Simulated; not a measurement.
# Relaxation around Ta on the Al site in AlAs

Ta on the Al site in AlAs, a crystal with space group F4̄3m: charge state −1, in a supercell of 54 atoms whose total spin moment was set to 1 μB. The atoms were relaxed with r²SCAN.

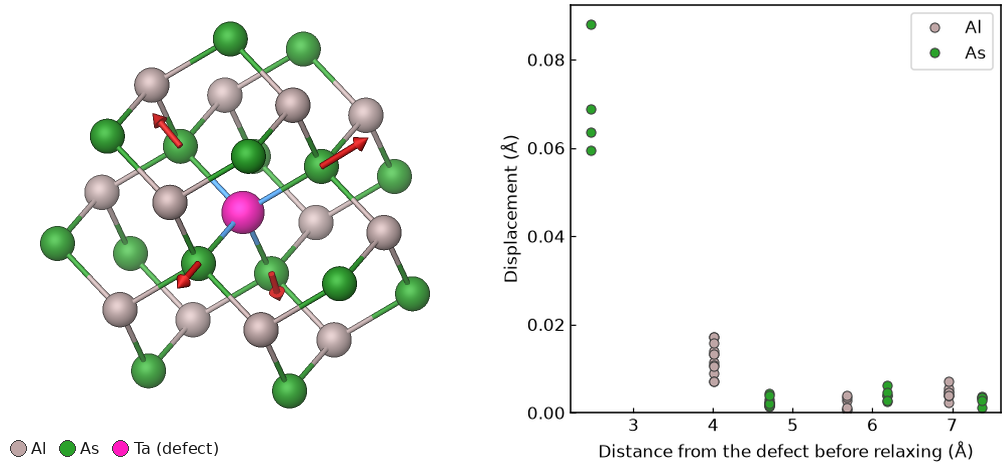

Left: the surroundings of the defect before relaxing, with arrows 17 times as long as the displacements. Right: how far each other atom moves.

The nearest neighbours of the Ta atom are four As. Their distance from it grows from 2.46 to 2.53 Å on average. The largest displacement of another atom is 0.09 Å; beyond 6.0 Å, half the shortest distance between a defect and its periodic image, no atom moves by more than 0.01 Å.

Measured cost: 17 min on 4 threads of Arm Neoverse V2, shared host (relaxation of atoms, r2SCAN, spin-polarised, TaAl26As27, 54 atoms, charge -1, k-mesh 2×2×2, cutoff 500 eV).
